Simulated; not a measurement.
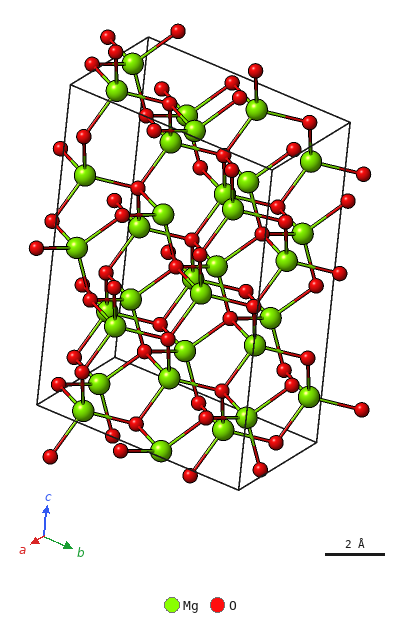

The structure as given in the input (ball-and-stick view of the cell of the calculation, seen slightly off an axis; bonded neighbours outside the cell are drawn too).

# Mg24O23 (charge +2): single-point calculation (part 1 of 3)

System: Mg24O23 (defect cell, 47 atoms in the cell, total charge +2).
Method: DFT PBE, scalar-relativistic, plane waves, PAW, spin-polarised.

The structure derives from a Materials Project entry.

**The program's output**
```
Engine: dft, aarch64-unknown-linux-gnu
Pseudopotentials: kind: paw
Pseudopotential: Mg, paw, valence charge 10, recommended cutoff 420 eV (normal), Mg.paw
Pseudopotential: O, paw, valence charge 6, recommended cutoff 420 eV (normal), O.paw
Functional definition: PBE
  parameter kappa = 0.804
  parameter beta = 0.06672455060314922
  exchange = pbe_x(kappa = kappa, mu = beta*pi^2/3)
  correlation = pbe_c(beta = beta)
Crystal: 47 atoms, lattice volume = 566.588 Å³
Basis set: ecut = 420 eV, 11139 PW (Γ), exchange–correlation on 108×108×150 points (8 copies of the dense FFT grid, shifted against one another)
Bands: 236, of which v1, the nominal top of the filled ones, is band 188 counted from 1 (187 counted from 0)
Symmetry: 1 space group operations
Space group: P1 (ITA 1), of the structure as read, at distance tolerance 8.3e-5 Å
Magnetic group: BNS 1.1 (UNI 1), of the structure as read, at distance tolerance 8.3e-5 Å
k-points: 8
Non-local potential: Mg, projectors of the file, l = 0: 3, l = 1: 2, l = 2: 1
Non-local potential: O, projectors of the file, l = 0: 2, l = 1: 2, l = 2: 1
PAW form: soft (Blöchl's): semilocal exchange-correlation on the pseudo side does not see the compensation charge
PAW one-centre angular grid: Mg, 110 points (default); XC on 64 Gauss nodes
PAW one-centre angular grid: O, 110 points (default); XC on 64 Gauss nodes
Initial density: superposition of atomic densities (chi_scale 0.1, normalization cell, long waves kept (reshape's long-wave potential 0.43 eV rms))
Starting moments: Σ|m| = 0.8 μB on 4 of 47 sites
Initial wavefunctions: pseudopotential atomic-orbital guess
Functional: x = pbe(κ = 0.804, μ = 0.2195149727645171), c = pbe(β = 0.06672455060314922)
SCF iter   1: F=—  HF=-59305.697345 eV  |F-HF|=—  |Δ(HF+E_count)|=         —  Δρ=4.39e-2 (↑3.86e-2 ↓4.39e-2)  dr2=3.20e1  dr2_m=3.41e-1  M=0.000 μB ∫|m|=0.054 μB  β_m=0.30  ethr=3.10e-3  ⟨swp⟩=6.0  Hψ=13997  notcnv=0  defer=67
preconditioner: auto → Resta (q_TF=auto, 2.548 Å⁻¹)  ε∞=3.3  [insulator: Δε(μ)=1.198 eV  Ē_g=14.050 eV  σ=0.050 eV  W_gap=1.00  n_scr=168 (ndim 8)  ℏωp=21.2 eV  f_vac=0.000  D(μ)=0.00/eV (n_scr^D=0)  ε∞_Penn≈3.3]
spin=Collinear: Resta preconditioning applied to the charge; magnetization (m = ρ↑ − ρ↓) channel mixes plain (no charge-response kernel on spin).
SCF iter   2: F=—  HF=-59300.157848 eV  |F-HF|=—  |Δ(HF+E_count)|=    5.54e0  Δρ=3.04e-2 (↑2.68e-2 ↓3.04e-2)  dr2=1.54e1  dr2_m=1.69e-1  M=0.000 μB ∫|m|=0.045 μB  β_m=0.30  ethr=3.10e-3  ⟨swp⟩=3.0  Hψ=7054  notcnv=0  defer=690
SCF iter   3: F=—  HF=-59296.982413 eV  |F-HF|=—  |Δ(HF+E_count)|=    3.18e0  Δρ=1.11e-2 (↑1.05e-2 ↓1.11e-2)  dr2=2.88e0  dr2_m=8.41e-2  M=0.115 μB ∫|m|=0.126 μB  β_m=0.30  ethr=3.10e-3  ⟨swp⟩=3.0  Hψ=5860  notcnv=0  defer=690
SCF iter   4: F=—  HF=-59296.819910 eV  |F-HF|=—  |Δ(HF+E_count)|=   1.63e-1  Δρ=7.00e-3 (↑6.44e-3 ↓7.00e-3)  dr2=9.18e-1  dr2_m=4.19e-2  M=0.043 μB ∫|m|=0.061 μB  β_m=0.30  ethr=7.66e-4  ⟨swp⟩=2.6  Hψ=4470  notcnv=0  defer=664
SCF iter   5: F=—  HF=-59296.870330 eV  |F-HF|=—  |Δ(HF+E_count)|=   5.04e-2  Δρ=4.29e-3 (↑4.29e-3 ↓3.52e-3)  dr2=1.61e-1  dr2_m=2.09e-2  M=0.062 μB ∫|m|=0.077 μB  β_m=0.30  ethr=2.44e-4  ⟨swp⟩=2.0  Hψ=4320  notcnv=0  defer=664
SCF iter   6: F=—  HF=-59296.888165 eV  |F-HF|=—  |Δ(HF+E_count)|=   1.78e-2  Δρ=2.24e-3 (↑2.24e-3 ↓1.80e-3)  dr2=4.09e-2  dr2_m=1.06e-2  M=0.015 μB ∫|m|=0.044 μB  β_m=0.30  ethr=4.28e-5  ⟨swp⟩=2.0  Hψ=6224  notcnv=0  defer=664
Mixer restart at iter 6: flushing history
spin-set hold released at iteration 6 (site moments contracting): the magnetisation degrees of freedom join the quasi-Newton model from the next iteration; the mixer history was flushed
SCF iter   7: F=—  HF=-59296.895595 eV  |F-HF|=—  |Δ(HF+E_count)|=   7.43e-3  Δρ=1.52e-3 (↑1.52e-3 ↓1.18e-3)  dr2=1.13e-2  dr2_m=5.25e-3  M=0.050 μB ∫|m|=0.069 μB  β_m=0.45  ethr=1.09e-5  ⟨swp⟩=2.0  Hψ=3668  notcnv=0  defer=664
SCF iter   8: F=—  HF=-59296.905892 eV  |F-HF|=—  |Δ(HF+E_count)|=   1.03e-2  Δρ=8.40e-4 (↑8.40e-4 ↓6.75e-4)  dr2=5.39e-3  dr2_m=1.40e-3  M=0.044 μB ∫|m|=0.068 μB  β_m=0.68  ethr=2.99e-6  ⟨swp⟩=2.0  Hψ=3737  notcnv=0  defer=664
SCF iter   9: F=—  HF=-59296.913925 eV  |F-HF|=—  |Δ(HF+E_count)|=   8.03e-3  Δρ=1.62e-4 (↑1.22e-4 ↓1.62e-4)  dr2=6.91e-4  dr2_m=3.10e-5  M=0.064 μB ∫|m|=0.097 μB  β_m=0.84  ethr=1.43e-6  ⟨swp⟩=2.0  Hψ=4168  notcnv=0  defer=664
SCF iter  10: F=—  HF=-59296.914649 eV  |F-HF|=—  |Δ(HF+E_count)|=   7.23e-4  Δρ=1.64e-4 (↑1.32e-4 ↓1.64e-4)  dr2=4.77e-4  dr2_m=1.41e-5  M=0.070 μB ∫|m|=0.113 μB  β_m=0.73  ethr=1.84e-7  ⟨swp⟩=2.0  Hψ=4528  notcnv=0  defer=664
SCF iter  11: F=—  HF=-59296.914713 eV  |F-HF|=—  |Δ(HF+E_count)|=   6.40e-5  Δρ=7.67e-5 (↑4.26e-5 ↓7.67e-5)  dr2=7.51e-5  dr2_m=9.84e-6  M=0.072 μB ∫|m|=0.123 μB  β_m=0.73  ethr=1.27e-7  ⟨swp⟩=2.0  Hψ=4497  notcnv=0  defer=664
SCF iter  12: F=—  HF=-59296.915375 eV  |F-HF|=—  |Δ(HF+E_count)|=   6.62e-4  Δρ=6.08e-5 (↑2.63e-5 ↓6.08e-5)  dr2=4.16e-5  dr2_m=8.69e-6  M=0.075 μB ∫|m|=0.133 μB  β_m=0.87  ethr=2.00e-8  ⟨swp⟩=2.0  Hψ=4950  notcnv=0  defer=664
SCF iter  13: F=—  HF=-59296.915501 eV  |F-HF|=—  |Δ(HF+E_count)|=   1.26e-4  Δρ=6.38e-5 (↑3.28e-5 ↓6.38e-5)  dr2=3.22e-5  dr2_m=1.02e-5  M=0.083 μB ∫|m|=0.153 μB  β_m=0.81  ethr=1.11e-8  ⟨swp⟩=3.0  Hψ=5964  notcnv=0  defer=664
SCF iter  14: F=—  HF=-59296.916029 eV  |F-HF|=—  |Δ(HF+E_count)|=   5.28e-4  Δρ=1.63e-4 (↑1.63e-4 ↓6.93e-5)  dr2=3.75e-4  dr2_m=5.27e-5  M=0.116 μB ∫|m|=0.211 μB  β_m=0.97  ethr=8.56e-9  ⟨swp⟩=3.0  Hψ=6685  notcnv=0  defer=664  recentre
SCF iter  15: F=—  HF=-59296.915874 eV  |F-HF|=—  |Δ(HF+E_count)|=   1.55e-4  Δρ=9.04e-5 (↑9.04e-5 ↓7.00e-5)  dr2=1.40e-5  dr2_m=3.17e-5  M=0.108 μB ∫|m|=0.197 μB  β_m=0.80  ethr=8.56e-9  ⟨swp⟩=2.1  Hψ=4478  notcnv=0  defer=664
SCF iter  16: F=-59296.915339 eV  HF=-59296.916637 eV  |F-HF|=1.30e-3  |Δ(HF+E_count)|=   7.62e-4  Δρ=2.94e-4 (↑2.94e-4 ↓1.37e-4)  dr2=2.04e-3  dr2_m=1.10e-4  M=0.145 μB ∫|m|=0.249 μB  β_m=0.54  ethr=3.71e-9  ⟨swp⟩=3.4  Hψ=7192  notcnv=0  defer=664
SCF iter  17: F=-59296.909609 eV  HF=-59296.917810 eV  |F-HF|=8.20e-3  |Δ(HF+E_count)|=   1.17e-3  Δρ=5.58e-4 (↑5.58e-4 ↓2.87e-4)  dr2=1.05e-2  dr2_m=2.48e-4  M=0.183 μB ∫|m|=0.302 μB  β_m=0.98  ethr=3.71e-9  ⟨swp⟩=3.6  Hψ=7504  notcnv=0  defer=664  recentre
SCF iter  18: F=-59296.915820 eV  HF=-59296.916463 eV  |F-HF|=6.42e-4  |Δ(HF+E_count)|=   1.35e-3  Δρ=2.33e-4 (↑2.33e-4 ↓1.11e-4)  dr2=1.21e-3  dr2_m=8.55e-5  M=0.139 μB ∫|m|=0.237 μB  β_m=0.88  ethr=3.71e-9  ⟨swp⟩=3.6  Hψ=7494  notcnv=0  defer=664
SCF iter  19: F=-59296.916088 eV  HF=-59296.916040 eV  |F-HF|=4.79e-5  |Δ(HF+E_count)|=   4.23e-4  Δρ=1.35e-4 (↑1.35e-4 ↓6.86e-5)  dr2=2.08e-4  dr2_m=4.56e-5  M=0.120 μB ∫|m|=0.209 μB  β_m=0.94  ethr=3.71e-9  ⟨swp⟩=3.0  Hψ=6620  notcnv=0  defer=664
SCF iter  20: F=-59296.915918 eV  HF=-59296.916194 eV  |F-HF|=2.76e-4  |Δ(HF+E_count)|=   1.54e-4  Δρ=1.90e-4 (↑1.90e-4 ↓7.86e-5)  dr2=6.66e-4  dr2_m=6.40e-5  M=0.128 μB ∫|m|=0.220 μB  β_m=0.94  ethr=3.71e-9  ⟨swp⟩=2.7  Hψ=4328  notcnv=0  defer=664  recentre
SCF iter  21: F=-59296.916584 eV  HF=-59296.916595 eV  |F-HF|=1.04e-5  |Δ(HF+E_count)|=   4.00e-4  Δρ=1.52e-4 (↑1.16e-4 ↓1.52e-4)  dr2=2.47e-4  dr2_m=3.50e-5  M=0.131 μB ∫|m|=0.236 μB  β_m=0.76  ethr=3.71e-9  ⟨swp⟩=3.0  Hψ=7322  notcnv=0  defer=664
SCF iter  22: F=-59296.916911 eV  HF=-59296.916727 eV  |F-HF|=1.84e-4  |Δ(HF+E_count)|=   1.32e-4  Δρ=9.50e-5 (↑8.55e-5 ↓9.50e-5)  dr2=2.34e-5  dr2_m=3.59e-5  M=0.137 μB ∫|m|=0.246 μB  β_m=0.67  ethr=3.71e-9  ⟨swp⟩=3.0  Hψ=5732  notcnv=0  defer=664
SCF iter  23: F=-59296.917236 eV  HF=-59296.917172 eV  |F-HF|=6.41e-5  |Δ(HF+E_count)|=   4.46e-4  Δρ=1.01e-4 (↑1.01e-4 ↓5.23e-5)  dr2=7.90e-5  dr2_m=2.59e-5  M=0.146 μB ∫|m|=0.273 μB  β_m=0.41  ethr=3.71e-9  ⟨swp⟩=3.4  Hψ=7038  notcnv=0  defer=664
SCF iter  24: F=-59296.917435 eV  HF=-59296.917425 eV  |F-HF|=1.05e-5  |Δ(HF+E_count)|=   2.53e-4  Δρ=3.71e-5 (↑3.48e-5 ↓3.71e-5)  dr2=1.59e-6  dr2_m=6.29e-6  M=0.146 μB ∫|m|=0.295 μB  β_m=0.76  ethr=3.71e-9  ⟨swp⟩=3.5  Hψ=7194  notcnv=0  defer=664
SCF iter  25: F=-59296.917453 eV  HF=-59296.917457 eV  |F-HF|=3.47e-6  |Δ(HF+E_count)|=   3.18e-5  Δρ=3.00e-5 (↑3.00e-5 ↓2.20e-5)  dr2=5.83e-6  dr2_m=2.61e-6  M=0.145 μB ∫|m|=0.308 μB  β_m=0.88  ethr=4.24e-10  ⟨swp⟩=3.6  Hψ=7434  notcnv=0  defer=664
SCF iter  26: F=-59296.917449 eV  HF=-59296.917455 eV  |F-HF|=5.95e-6  |Δ(HF+E_count)|=   2.16e-6  Δρ=2.38e-5 (↑1.12e-5 ↓2.38e-5)  dr2=8.30e-6  dr2_m=1.21e-6  M=0.140 μB ∫|m|=0.306 μB  β_m=0.94  ethr=4.24e-10  ⟨swp⟩=3.0  Hψ=6014  notcnv=0  defer=664
SCF iter  27: F=-59296.917455 eV  HF=-59296.917459 eV  |F-HF|=4.48e-6  |Δ(HF+E_count)|=   4.90e-6  Δρ=2.35e-5 (↑1.87e-5 ↓2.35e-5)  dr2=5.92e-6  dr2_m=8.01e-7  M=0.139 μB ∫|m|=0.317 μB  β_m=0.74  ethr=4.24e-10  ⟨swp⟩=3.4  Hψ=7063  notcnv=0  defer=664
SCF iter  28: F=-59296.917442 eV  HF=-59296.917438 eV  |F-HF|=3.73e-6  |Δ(HF+E_count)|=   2.14e-5  Δρ=1.89e-5 (↑1.45e-5 ↓1.89e-5)  dr2=3.66e-6  dr2_m=1.25e-6  M=0.138 μB ∫|m|=0.328 μB  β_m=0.74  ethr=4.24e-10  ⟨swp⟩=3.4  Hψ=6986  notcnv=0  defer=664  recentre
SCF iter  29: F=-59296.917456 eV  HF=-59296.917459 eV  |F-HF|=2.62e-6  |Δ(HF+E_count)|=   2.10e-5  Δρ=1.56e-5 (↑1.40e-5 ↓1.56e-5)  dr2=4.73e-6  dr2_m=5.02e-7  M=0.136 μB ∫|m|=0.319 μB  β_m=0.87  ethr=4.24e-10  ⟨swp⟩=3.4  Hψ=6844  notcnv=0  defer=664
SCF iter  30: F=-59296.917453 eV  HF=-59296.917457 eV  |F-HF|=3.54e-6  |Δ(HF+E_count)|=   2.45e-6  Δρ=2.20e-5 (↑1.03e-5 ↓2.20e-5)  dr2=4.94e-6  dr2_m=1.20e-6  M=0.140 μB ∫|m|=0.308 μB  β_m=0.94  ethr=4.24e-10  ⟨swp⟩=3.2  Hψ=7043  notcnv=0  defer=664
SCF iter  31: F=-59296.917460 eV  HF=-59296.917460 eV  |F-HF|=3.82e-7  |Δ(HF+E_count)|=   3.65e-6  Δρ=1.11e-5 (↑1.11e-5 ↓6.61e-6)  dr2=6.69e-7  dr2_m=2.48e-7  M=0.137 μB ∫|m|=0.318 μB  β_m=0.94  ethr=4.24e-10  ⟨swp⟩=3.0  Hψ=6431  notcnv=0  defer=664
SCF iter  32: F=-59296.917459 eV  HF=-59296.917461 eV  |F-HF|=2.03e-6  |Δ(HF+E_count)|=   7.37e-7  Δρ=9.57e-6 (↑8.25e-6 ↓9.57e-6)  dr2=2.49e-6  dr2_m=7.13e-8  M=0.134 μB ∫|m|=0.320 μB  β_m=0.78  ethr=1.78e-10  ⟨swp⟩=2.0  Hψ=4579  notcnv=0  defer=664  recentre
SCF iter  33: F=-59296.917460 eV  HF=-59296.917461 eV  |F-HF|=3.33e-7  |Δ(HF+E_count)|=   2.07e-7  Δρ=7.42e-6 (↑7.42e-6 ↓3.32e-6)  dr2=4.16e-7  dr2_m=6.20e-8  M=0.135 μB ∫|m|=0.320 μB  β_m=0.61  ethr=1.78e-10  ⟨swp⟩=2.0  Hψ=4562  notcnv=0  defer=664
SCF iter  34: F=-59296.917461 eV  HF=-59296.917461 eV  |F-HF|=1.99e-8  |Δ(HF+E_count)|=   9.91e-8  Δρ=1.78e-6 (↑1.78e-6 ↓9.04e-7)  dr2=2.70e-8  dr2_m=3.27e-9  M=0.134 μB ∫|m|=0.321 μB  β_m=0.53  ethr=2.66e-11  ⟨swp⟩=11.9  Hψ=21296  notcnv=0
SCF iter  35: F=-59296.917461 eV  HF=-59296.917461 eV  |F-HF|=1.80e-9  |Δ(HF+E_count)|=   7.71e-9  Δρ=4.80e-7 (↑4.80e-7 ↓3.30e-7)  dr2=2.66e-9  dr2_m=1.97e-10  M=0.133 μB ∫|m|=0.321 μB  ethr=7.18e-12  ⟨swp⟩=3.6  Hψ=8465  notcnv=0
SCF 1 converged in 35 iterations: F = -59296.917461 eV  dr2 = 2.66e-9
  greatest PAW one-centre occupation: 1.000 electrons in one spin orbital (limit 2), on the Mg atom at site 0 (counted from 0), in its partial waves of l = 1
```

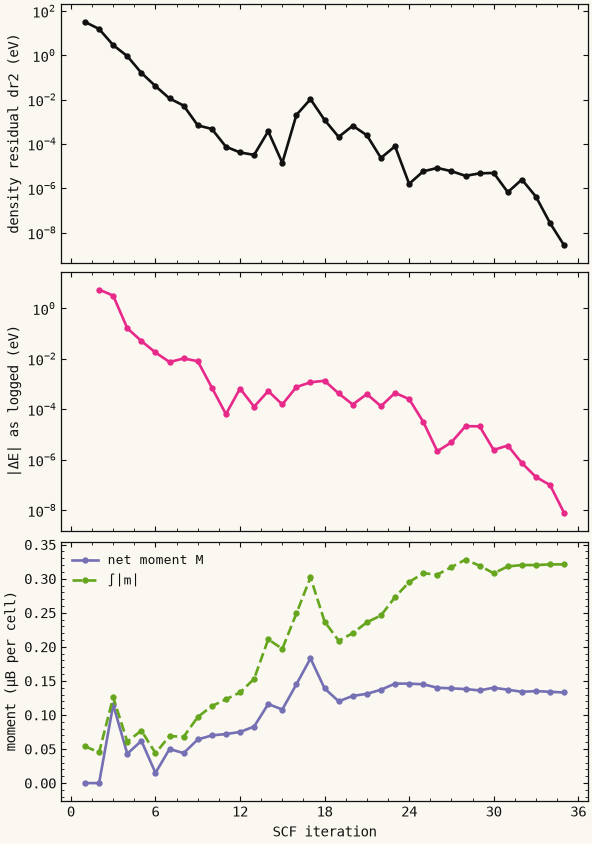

Convergence of the self-consistent field: density residual dr2, size of the energy change and magnetic moment against the SCF iteration. The residual falls unevenly and jumps up by a factor of two or more 7 times on the way down. The net moment goes from 0.0 to 0.1 μB per cell.

```
at 8 of the mixer's solves, the last at iteration 29, it left a direction of its history that read negative out of its fit and stepped the other way along it
SCF converged after 35 iterations
Magnetization: 0.1333 μB (188.0667 up, 187.9333 down)
Absolute magnetization: 0.3216 μB (∫|ρ↑−ρ↓|, with the PAW one-centre terms)
Spin contamination: 0.0580 ħ² per cell (⟨S²⟩ above its minimum at these occupations)
```

The run behind this (47 atoms in its input) took 4.4 min of wall time on 4 threads of Arm Neoverse V2, with a peak memory of 3.3 GiB. The command was `dft run input.yaml --threads 4 --pin off --max-ram 10240MiB --backend cpu --events-out ev --progress --plain --runs-dir out`. The host was shared with other jobs. The program was a development build.
